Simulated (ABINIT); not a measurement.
# Quasiparticle gap of CsSnBr3 (Pm-3m) in ABINIT, part 2 of 3

How does a plane-wave GW calculation on CsSnBr3 (Pm-3m) run from the first input to the gap?

ABINIT 10.8.3; PBE and many-body steps on it, plane waves. Known limits of the many-body steps: not at the basis limit; exchange with frozen shells missing; screening runs away on this mesh; no spin-orbit coupling; coarse k mesh.

So far. Step 2 (Ground state): The gap is direct, at (0.500, 0.500, 0.500).

## 3. Bands along the symmetry lines

Level of this step: DFT, PBE, plane waves, norm-conserving pseudopotentials (ABINIT).

Levels along a band path, at the cheap level, show where the edges lie and whether the meshes to come will hold them.

run.abi

```
acell 3*1.0 Angstrom
rprim 
  5.784800000000 0.000000000000 0.000000000000
  0.000000000000 5.784800000000 0.000000000000
  0.000000000000 0.000000000000 5.784800000000
ntypat 3
znucl 55 50 35
natom 5
typat 1 2 3 3 3
xred 
  0.000000000000 0.000000000000 0.000000000000
  0.500000000000 0.500000000000 0.500000000000
  0.500000000000 0.000000000000 0.500000000000
  0.500000000000 0.500000000000 0.000000000000
  0.000000000000 0.500000000000 0.500000000000
pp_dirpath "pseudos"
pseudos "Cs.upf, Sn.upf, Br.upf"
ecut 32
iscf -2
irdden 1
kptopt 0
nkpt 50
kpt 
  0.00000000 0.00000000 0.00000000
  0.00000000 0.06250000 0.00000000
  0.00000000 0.12500000 0.00000000
  0.00000000 0.18750000 0.00000000
  0.00000000 0.25000000 0.00000000
  0.00000000 0.31250000 0.00000000
  0.00000000 0.37500000 0.00000000
  0.00000000 0.43750000 0.00000000
  0.00000000 0.50000000 0.00000000
  0.06250000 0.50000000 0.00000000
  0.12500000 0.50000000 0.00000000
  0.18750000 0.50000000 0.00000000
  0.25000000 0.50000000 0.00000000
  0.31250000 0.50000000 0.00000000
  0.37500000 0.50000000 0.00000000
  0.43750000 0.50000000 0.00000000
  0.50000000 0.50000000 0.00000000
  0.43750000 0.43750000 0.00000000
  0.37500000 0.37500000 0.00000000
  0.31250000 0.31250000 0.00000000
  0.25000000 0.25000000 0.00000000
  0.18750000 0.18750000 0.00000000
  0.12500000 0.12500000 0.00000000
  0.06250000 0.06250000 0.00000000
  0.00000000 0.00000000 0.00000000
  0.06250000 0.06250000 0.06250000
  0.12500000 0.12500000 0.12500000
  0.18750000 0.18750000 0.18750000
  0.25000000 0.25000000 0.25000000
  0.31250000 0.31250000 0.31250000
  0.37500000 0.37500000 0.37500000
  0.43750000 0.43750000 0.43750000
  0.50000000 0.50000000 0.50000000
  0.43750000 0.50000000 0.43750000
  0.37500000 0.50000000 0.37500000
  0.31250000 0.50000000 0.31250000
  0.25000000 0.50000000 0.25000000
  0.18750000 0.50000000 0.18750000
  0.12500000 0.50000000 0.12500000
  0.06250000 0.50000000 0.06250000
  0.00000000 0.50000000 0.00000000
  0.50000000 0.50000000 0.50000000
  0.50000000 0.50000000 0.43750000
  0.50000000 0.50000000 0.37500000
  0.50000000 0.50000000 0.31250000
  0.50000000 0.50000000 0.25000000
  0.50000000 0.50000000 0.18750000
  0.50000000 0.50000000 0.12500000
  0.50000000 0.50000000 0.06250000
  0.50000000 0.50000000 0.00000000
istwfk *1
nband 29
nbdbuf 2
tolwfr 1e-08
nstep 40
prtwf 0
prtvol 0
indata_prefix "in"
outdata_prefix "out"
tmpdata_prefix "tmp"
```

Launch:

```bash
> OMP_NUM_THREADS=1 mpirun -n 8 abinit run.abi > log
```

Numbers of over 12 decimals in the logs are rounded to 6 here.

The program printed:

```text
.Version 10.8.3 of ABINIT. v10.8.2 released Aug 2026.

 Symmetries : space group Pm -3 m (#221); Bravais cP (primitive cubic)
[... echo of the input left out ...]
== DATASET  1 ==================================================================
-   mpi_nproc: 8, omp_nthreads: 1 (-1 if OMP is not activated)

--- !DatasetInfo
iteration_state: {dtset: 1, }
dimensions: {natom: 5, nkpt: 50, mband: 29, nsppol: 1, nspinor: 1, nspden: 1, mpw: 11360, }
cutoff_energies: {ecut:  32.0, pawecutdg:  -1.0, }
electrons: {nelect:   4.40000000E+01, charge:   0.00000000E+00, occopt:   1.00000000E+00, tsmear:   1.00000000E-02, }

 Real(R)+Recip(G) space primitive vectors, cartesian coordinates (Bohr,Bohr^-1):
 R(1)= 10.9316877  0.0000000  0.0000000  G(1)=  0.0914772  0.0000000  0.0000000
 R(2)=  0.0000000 10.9316877  0.0000000  G(2)=  0.0000000  0.0914772  0.0000000
 R(3)=  0.0000000  0.0000000 10.9316877  G(3)=  0.0000000  0.0000000  0.0914772
 Unit cell volume ucvol=  1.3063563E+03 bohr^3
 Angles (23,13,12)=  9.00000000E+01  9.00000000E+01  9.00000000E+01 degrees

 getcut: wavevector=  0.0000  0.0000  0.0000  ngfft=  60  60  60
         ecut(hartree)=     32.000   => boxcut(ratio)=   2.15538

--- Pseudopotential description ------------------------------------------------
- Cs Generated using ONCVPSP code by D. R. Hamann
- 55.00000   9.00000  171031                  znucl, zion, pspdat
12 -101130 3 -1 2414                          pspcod,pspxc,lmax,lloc,mmax
     nproj     2     2     2     2
  pspatm : epsatm=   22.81663564
         --- l  ekb(1:nproj) -->
             0    6.176104    0.756334
             1    6.263084    0.786397
             2    3.737592    0.906929
[...]
pspatm: atomic psp has been read  and splines computed

- Sn Generated using ONCVPSP code by D. R. Hamann
- 50.00000  14.00000  171031                  znucl, zion, pspdat
12 -101130 2 -1 1628                          pspcod,pspxc,lmax,lloc,mmax
     nproj     2     2     2     0
  pspatm : epsatm=   32.65096381
         --- l  ekb(1:nproj) -->
[...]
pspatm: atomic psp has been read  and splines computed

- Br Generated using ONCVPSP code by D. R. Hamann
- 35.00000   7.00000  171031                  znucl, zion, pspdat
12 -101130 2 -1 1098                          pspcod,pspxc,lmax,lloc,mmax
     nproj     2     2     2     0
  pspatm : epsatm=   11.64859065
         --- l  ekb(1:nproj) -->
[...]
pspatm: atomic psp has been read  and splines computed

--------------------------------------------------------------------------------

================================================================================
 prteigrs : about to open file out_EIG
 Non-SCF case, kpt    1 (  0.00000  0.00000  0.00000), residuals and eigenvalues=
  3.53E-09  5.87E-09  8.62E-09  4.88E-09  5.96E-09  7.45E-09  5.98E-09  5.45E-09
[...]
Non-SCF case, kpt   50 (  0.50000  0.50000  0.00000), residuals and eigenvalues=
[...]
-1.9276E-01 -7.8057E-02 -4.0106E-02 -1.4310E-02 -1.4310E-02 -1.3695E-02
 -1.2872E-02 -1.2872E-02  1.5854E-02  7.7633E-02  1.4886E-01  1.4886E-01
[...]
--- !ResultsGS
iteration_state: {dtset: 1, }
comment   : Summary of ground state results
lattice_vectors:
- [ 10.9316877,   0.0000000,   0.0000000, ]
- [  0.0000000,  10.9316877,   0.0000000, ]
- [  0.0000000,   0.0000000,  10.9316877, ]
lattice_lengths: [  10.93169,   10.93169,   10.93169, ]
lattice_angles: [ 90.000,  90.000,  90.000, ] # degrees, (23, 13, 12)
lattice_volume:   1.3063563E+03
convergence: {deltae:  0.000E+00, res2:  0.000E+00, residm:  9.996E-09, diffor:  0.000E+00, }
etotal    :  -1.49608232E+02
entropy   :   0.00000000E+00
fermie    :   1.15479410E-01
cartesian_stress_tensor: null
pressure_GPa: null
xred      :
- [  0.0000E+00,   0.0000E+00,   0.0000E+00, Cs]
- [  5.0000E-01,   5.0000E-01,   5.0000E-01, Sn]
- [  5.0000E-01,   0.0000E+00,   5.0000E-01, Br]
- [  5.0000E-01,   5.0000E-01,   0.0000E+00, Br]
- [  0.0000E+00,   5.0000E-01,   5.0000E-01, Br]
cartesian_forces: null
force_length_stats: {min: null, max: null, mean: null, }

 Integrated electronic density in atomic spheres:
 ------------------------------------------------
 Atom  Sphere_radius  Integrated_density
[...]
================================================================================

 ----iterations are completed or convergence reached----

 Mean square residual over all n,k,spin=   71.589E-10; max=  99.964E-10
 reduced coordinates (array xred) for    5 atoms
[...]
0.500000000000      0.500000000000      0.000000000000
       0.000000000000      0.500000000000      0.500000000000

 cartesian coordinates (angstrom) at end:
    1      0.000000     0.000000     0.000000
    2      2.892400     2.892400     2.892400
    3      2.892400     0.000000     2.892400
    4      2.892400     2.892400     0.000000
    5      0.000000     2.892400     2.892400
 length scales=  1.889726125908  1.889726125908  1.889726125908 bohr
              =  1.000000000000  1.000000000000  1.000000000000 angstroms
 prteigrs : about to open file out_EIG
 Eigenvalues (hartree) for nkpt=  50  k points:
 kpt#   1, nband= 29, wtk=  1.00000, kpt=  0.0000  0.0000  0.0000 (reduced coord)
[...]
kpt#   2, nband= 29, wtk=  1.00000, kpt=  0.0000  0.0625  0.0000 (reduced coord)
[...]
kpt#   3, nband= 29, wtk=  1.00000, kpt=  0.0000  0.1250  0.0000 (reduced coord)
[...]
kpt#  49, nband= 29, wtk=  1.00000, kpt=  0.5000  0.5000  0.0625 (reduced coord)
[...]
0.25107    0.27503    0.28646    0.29224    0.30066
 kpt#  50, nband= 29, wtk=  1.00000, kpt=  0.5000  0.5000  0.0000 (reduced coord)
[...]
-0.45514   -0.22383   -0.22383   -0.22241   -0.19276   -0.07806   -0.04011   -0.01431
  -0.01431   -0.01370   -0.01287   -0.01287    0.01585    0.07763    0.14886    0.14886
   0.25818    0.27140    0.28744    0.29373    0.30597

== END DATASET(S) ==============================================================
================================================================================

 -outvars: echo values of variables after computation  --------
            nband          29
             nkpt          50
          spgroup         221
 [... the other variables as echoed above ...]

 Calculation completed.
```

Wall time 73 s (8 MPI ranks of Arm Neoverse V1, shared host); peak memory 0.9 GiB.

Numbers from this step:

```yaml
gap: 0.3543 eV
k_of_the_valence_top: 0.5, 0.5, 0.5
k_of_the_conduction_bottom: 0.5, 0.5, 0.5
least_direct_gap: 0.3543 eV
```

The gap is 0.354 eV, as in the run before at this level.

Electronic bands along the path, in eV, zero at the top of the highest filled band:

```
    point  band 19  band 20  band 21  band 22  band 23  band 24  band 25  band 26
        Γ    -3.22    -3.07    -3.07    -3.07     2.09     3.08     3.08     3.73
        X    -3.37    -3.20    -3.20    -2.11     1.39     3.55     4.17     4.18
        M    -3.49    -3.49    -2.71    -1.03     0.91     0.91     3.88     4.24
        Γ    -3.22    -3.07    -3.07    -3.07     2.09     3.08     3.08     3.73
        R    -2.70    -2.70    -2.70     0.00     0.35     0.35     0.35     3.57
        X    -3.37    -3.20    -3.20    -2.11     1.39     3.55     4.17     4.18
jump to R    -2.70    -2.70    -2.70     0.00     0.35     0.35     0.35     3.57
        M    -3.49    -3.49    -2.71    -1.03     0.91     0.91     3.88     4.24
```

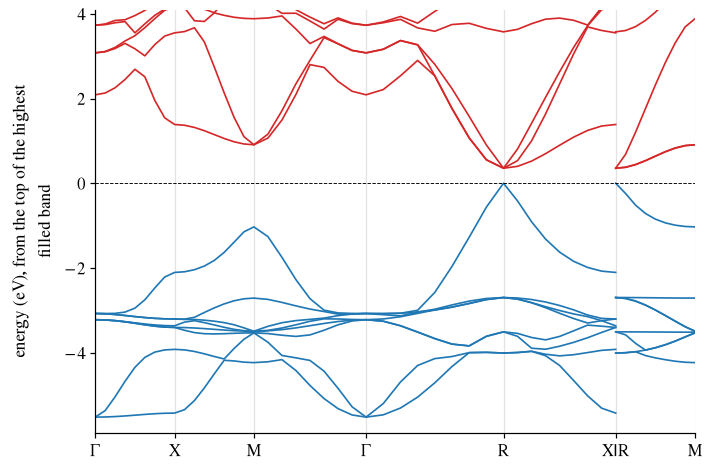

Electronic bands along the path; lines of filled and empty bands in two colours.

## 4. Empty states on the mesh, 2×2×2 mesh, 184 bands

The sums over transitions need many empty states on a uniform mesh; this step solves for them.

run.abi

```
acell 3*1.0 Angstrom
rprim 
  5.784800000000 0.000000000000 0.000000000000
  0.000000000000 5.784800000000 0.000000000000
  0.000000000000 0.000000000000 5.784800000000
ntypat 3
znucl 55 50 35
natom 5
typat 1 2 3 3 3
xred 
  0.000000000000 0.000000000000 0.000000000000
  0.500000000000 0.500000000000 0.500000000000
  0.500000000000 0.000000000000 0.500000000000
  0.500000000000 0.500000000000 0.000000000000
  0.000000000000 0.500000000000 0.500000000000
pp_dirpath "pseudos"
pseudos "Cs.upf, Sn.upf, Br.upf"
ecut 32
ngkpt 2 2 2
nshiftk 1
shiftk 0 0 0
kptopt 1
chksymbreak 0
iscf -2
irdden 1
istwfk *1
nband 184
nbdbuf 16
tolwfr 1e-09
nstep 60
prtvol 0
indata_prefix "in"
outdata_prefix "out"
tmpdata_prefix "tmp"
```

The program printed:

```text
.Version 10.8.3 of ABINIT. v10.8.2 released Aug 2026.

 Symmetries : space group Pm -3 m (#221); Bravais cP (primitive cubic)
[... echo of the input left out ...]
== DATASET  1 ==================================================================
-   mpi_nproc: 8, omp_nthreads: 1 (-1 if OMP is not activated)
-    --> not optimal distribution: autoparal keyword recommended in input file <--

--- !DatasetInfo
iteration_state: {dtset: 1, }
dimensions: {natom: 5, nkpt: 4, mband: 184, nsppol: 1, nspinor: 1, nspden: 1, mpw: 11360, }
cutoff_energies: {ecut:  32.0, pawecutdg:  -1.0, }
electrons: {nelect:   4.40000000E+01, charge:   0.00000000E+00, occopt:   1.00000000E+00, tsmear:   1.00000000E-02, }

 Real(R)+Recip(G) space primitive vectors, cartesian coordinates (Bohr,Bohr^-1):
 R(1)= 10.9316877  0.0000000  0.0000000  G(1)=  0.0914772  0.0000000  0.0000000
 R(2)=  0.0000000 10.9316877  0.0000000  G(2)=  0.0000000  0.0914772  0.0000000
 R(3)=  0.0000000  0.0000000 10.9316877  G(3)=  0.0000000  0.0000000  0.0914772
 Unit cell volume ucvol=  1.3063563E+03 bohr^3
 Angles (23,13,12)=  9.00000000E+01  9.00000000E+01  9.00000000E+01 degrees

 getcut: wavevector=  0.0000  0.0000  0.0000  ngfft=  60  60  60
         ecut(hartree)=     32.000   => boxcut(ratio)=   2.15538

--- Pseudopotential description ------------------------------------------------
- Cs Generated using ONCVPSP code by D. R. Hamann
- 55.00000   9.00000  171031                  znucl, zion, pspdat
12 -101130 3 -1 2414                          pspcod,pspxc,lmax,lloc,mmax
     nproj     2     2     2     2
  pspatm : epsatm=   22.81663564
         --- l  ekb(1:nproj) -->
             0    6.176104    0.756334
             1    6.263084    0.786397
             2    3.737592    0.906929
[...]
pspatm: atomic psp has been read  and splines computed

- Sn Generated using ONCVPSP code by D. R. Hamann
- 50.00000  14.00000  171031                  znucl, zion, pspdat
12 -101130 2 -1 1628                          pspcod,pspxc,lmax,lloc,mmax
     nproj     2     2     2     0
  pspatm : epsatm=   32.65096381
         --- l  ekb(1:nproj) -->
[...]
pspatm: atomic psp has been read  and splines computed

- Br Generated using ONCVPSP code by D. R. Hamann
- 35.00000   7.00000  171031                  znucl, zion, pspdat
12 -101130 2 -1 1098                          pspcod,pspxc,lmax,lloc,mmax
     nproj     2     2     2     0
  pspatm : epsatm=   11.64859065
         --- l  ekb(1:nproj) -->
[...]
pspatm: atomic psp has been read  and splines computed

--------------------------------------------------------------------------------

================================================================================
 prteigrs : about to open file out_EIG
 Non-SCF case, kpt    1 (  0.00000  0.00000  0.00000), residuals and eigenvalues=
  2.46E-10  3.90E-10  8.02E-10  2.94E-10  8.59E-10  9.26E-10  3.72E-10  2.80E-10
  6.63E-10  2.19E-10  4.08E-10  9.64E-10  1.64E-10  1.81E-10  3.69E-10  4.92E-10
  2.66E-10  4.79E-10  9.67E-10  1.76E-10  5.34E-10  7.21E-10  2.64E-10  1.58E-10
[...]
-7.0848E-01 -7.0550E-01 -7.0550E-01 -7.0441E-01 -7.0441E-01 -7.0441E-01
 -4.6856E-01 -4.4757E-01 -4.4757E-01 -2.2345E-01 -2.2345E-01 -2.2345E-01
 -1.1906E-01 -8.7392E-02 -8.7392E-02 -8.7392E-02 -2.8858E-03 -2.8858E-03
[...]
1.6327E+00  1.6327E+00  1.6385E+00  1.6495E+00  1.6495E+00  1.6495E+00
  1.6853E+00  1.6853E+00  1.6853E+00  1.7400E+00  1.7400E+00  1.7400E+00
  1.7882E+00  1.7936E+00  1.7967E+00  1.7977E+00
 prteigrs : prtvol=0 or 1, do not print more k-points.

--- !ResultsGS
iteration_state: {dtset: 1, }
comment   : Summary of ground state results
lattice_vectors:
- [ 10.9316877,   0.0000000,   0.0000000, ]
- [  0.0000000,  10.9316877,   0.0000000, ]
- [  0.0000000,   0.0000000,  10.9316877, ]
lattice_lengths: [  10.93169,   10.93169,   10.93169, ]
lattice_angles: [ 90.000,  90.000,  90.000, ] # degrees, (23, 13, 12)
lattice_volume:   1.3063563E+03
convergence: {deltae:  0.000E+00, res2:  0.000E+00, residm:  9.934E-10, diffor:  0.000E+00, }
etotal    :  -1.49608232E+02
entropy   :   0.00000000E+00
fermie    :   1.15479410E-01
cartesian_stress_tensor: null
pressure_GPa: null
xred      :
- [  0.0000E+00,   0.0000E+00,   0.0000E+00, Cs]
- [  5.0000E-01,   5.0000E-01,   5.0000E-01, Sn]
- [  5.0000E-01,   0.0000E+00,   5.0000E-01, Br]
- [  5.0000E-01,   5.0000E-01,   0.0000E+00, Br]
- [  0.0000E+00,   5.0000E-01,   5.0000E-01, Br]
cartesian_forces: null
force_length_stats: {min: null, max: null, mean: null, }

 Integrated electronic density in atomic spheres:
 ------------------------------------------------
 Atom  Sphere_radius  Integrated_density
[...]
================================================================================

 ----iterations are completed or convergence reached----

 Mean square residual over all n,k,spin=   51.152E-11; max=  99.341E-11
 reduced coordinates (array xred) for    5 atoms
[...]
0.500000000000      0.500000000000      0.000000000000
       0.000000000000      0.500000000000      0.500000000000

 cartesian coordinates (angstrom) at end:
    1      0.000000     0.000000     0.000000
    2      2.892400     2.892400     2.892400
    3      2.892400     0.000000     2.892400
    4      2.892400     2.892400     0.000000
    5      0.000000     2.892400     2.892400
 length scales=  1.889726125908  1.889726125908  1.889726125908 bohr
              =  1.000000000000  1.000000000000  1.000000000000 angstroms
 prteigrs : about to open file out_EIG
 Eigenvalues (hartree) for nkpt=   4  k points:
 kpt#   1, nband=184, wtk=  0.12500, kpt=  0.0000  0.0000  0.0000 (reduced coord)
[...]
1.63265    1.63265    1.63850    1.64948    1.64948    1.64948    1.68526    1.68526
   1.68526    1.73995    1.73996    1.73999    1.78816    1.79360    1.79670    1.79773
 prteigrs : prtvol=0 or 1, do not print more k-points.

== END DATASET(S) ==============================================================
================================================================================

 -outvars: echo values of variables after computation  --------
            nband         184
             nkpt           4
          spgroup         221
 [... the other variables as echoed above ...]

 Calculation completed.
```

The job ended after 1.8 min (8 MPI ranks; peak memory 0.85 GiB; 14 min of CPU time).

This step gave:

```yaml
gap: 0.3543 eV
k_of_the_valence_top: 0.5, 0.5, 0.5
k_of_the_conduction_bottom: 0.5, 0.5, 0.5
least_direct_gap: 0.3543 eV
k_points_computed: 4
lowest_point_of_the_top_converged_band_above_the_valence_top: 41.28 eV
```

On this mesh the gap is 0.354 eV.

## 5. Screening, 2×2×2 mesh, 168 bands, screening to 108.8 eV

The RPA dielectric matrix is built and inverted for each q.

This step: RPA screening on PBE, plane waves, norm-conserving pseudopotentials.

run.abi, as its differences from that of step 4:

```diff
@@ -23,10 +23,11 @@
 chksymbreak 0
-iscf -2
-irdden 1
 istwfk *1
-nband 184
-nbdbuf 16
-tolwfr 1e-09
-nstep 60
-prtvol 0
+occopt 1
+irdwfk 1
+optdriver 3
+nband 168
+ecuteps 4
+inclvkb 2
+awtr 1
+symchi 1
 indata_prefix "in"
```

The program printed:

```text
.Version 10.8.3 of ABINIT. v10.8.2 released Aug 2026.

 Symmetries : space group Pm -3 m (#221); Bravais cP (primitive cubic)
[... echo of the input left out ...]
== DATASET  1 ==================================================================
-   mpi_nproc: 8, omp_nthreads: 1 (-1 if OMP is not activated)

--- !DatasetInfo
iteration_state: {dtset: 1, }
dimensions: {natom: 5, nkpt: 4, mband: 168, nsppol: 1, nspinor: 1, nspden: 1, mpw: 11360, }
cutoff_energies: {ecut:  32.0, pawecutdg:  -1.0, }
electrons: {nelect:   4.40000000E+01, charge:   0.00000000E+00, occopt:   1.00000000E+00, tsmear:   1.00000000E-02, }

 SCREENING: Calculation of the susceptibility and dielectric matrices

 Based on a program developped by R.W. Godby, V. Olevano, G. Onida, and L. Reining.
 Incorporated in ABINIT by V. Olevano, G.-M. Rignanese, and M. Torrent.
.Using double precision arithmetic ; gwpc =  8

[... cell and pseudopotentials left out ...]
--------------------------------------------------------------------------------

 ==== K-mesh for the wavefunctions ====
 Number of points in the irreducible wedge :     4
[... list of points left out ...]
 Together with 48 symmetry operations and time-reversal symmetry
 yields     8 points in the full Brillouin Zone.

 ==== Q-mesh for the screening function ====
 Number of points in the irreducible wedge :     4
[... list of points left out ...]
 Together with 48 symmetry operations and time-reversal symmetry
 yields     8 points in the full Brillouin Zone.

 setmesh: FFT mesh size selected  =    40x   40x   40
          total number of points  =        64000

 vcoul_init : cutoff-mode = AUXILIARY_FUNCTION
 q-points for optical limit:   1
     1)      0.000010    0.000020    0.000030

- screening: taking advantage of time-reversal symmetry
- Maximum band index for partially occupied states nbvw = 22
- Remaining bands to be divided among processors   nbcw = 146
- Number of bands treated by each node ~18

 Number of electrons calculated from density =   44.0000; Expected =   44.0000
 average of density, n =  0.033681
 r_s =    1.9209
 omega_plasma =   17.7032 [eV]

 calculating chi0 at frequencies [eV] :
  1    0.000000E+00    0.000000E+00
  2    0.000000E+00    1.770317E+01

--------------------------------------------------------------------------------
  q-point number  1        q = ( 0.000000, 0.000000, 0.000000) [r.l.u.]
--------------------------------------------------------------------------------
[... chi0 elements left out ...]
 For q-point:  0.000010 0.000020 0.000030
  dielectric constant = 290.9880
  dielectric constant without local fields = 391.3824

  Average fulfillment of the sum rule on Im[epsilon] for q-point    1 :     73.15  [%]
[... wings left out ...]
  q-point number  2        q = ( 0.500000, 0.000000, 0.000000) [r.l.u.]
--------------------------------------------------------------------------------
[... chi0 elements left out ...]
  Average fulfillment of the sum rule on Im[epsilon] for q-point    2 :     80.57  [%]

 [... 2 further q-points ...]
```

Wall time 31 s (8 MPI ranks); peak memory 3.1 GiB; 4.1 min of CPU time.

This step gave:

```
ε∞ with local fields, on this mesh, along the program's q direction : 291.0
the same without local fields                                       : 391.4
plasma frequency                                                    : 17.70 eV
plane waves in the screening matrix                                 : 485
```

Local fields lower ε∞ by 26 %. The value itself is an artefact of the mesh, where one narrow direct gap carries too much weight.

(Continued in part 3 of 3.)

[Paths, hosts, dates, memory and timing lines, banners, echoed tables and standing remarks are left out of the program output.]

[Logs are printed without paths, hosts, clocks, repeated set-up lines and the standing remarks that a program may print on its own settings, such as how far it seeks lower states.]

[Runs of the session that timed out or met a known fault of the program may be left out.]

[Hosts, paths, dates, database ids (printed as entryN), source tags and the programs' standing remarks are cut or masked in the printed files.]

[G0W0 gaps are taken among the corrected bands and points alone; a level outside them can change the order at an edge.]

[Where the unnamed code stands beside ABINIT at settings called matched, ABINIT's density can come from a denser mesh and the files from another edition; pairs whose starting gaps differed by over 0.03 eV were left out, so agreement reads better than it is.]
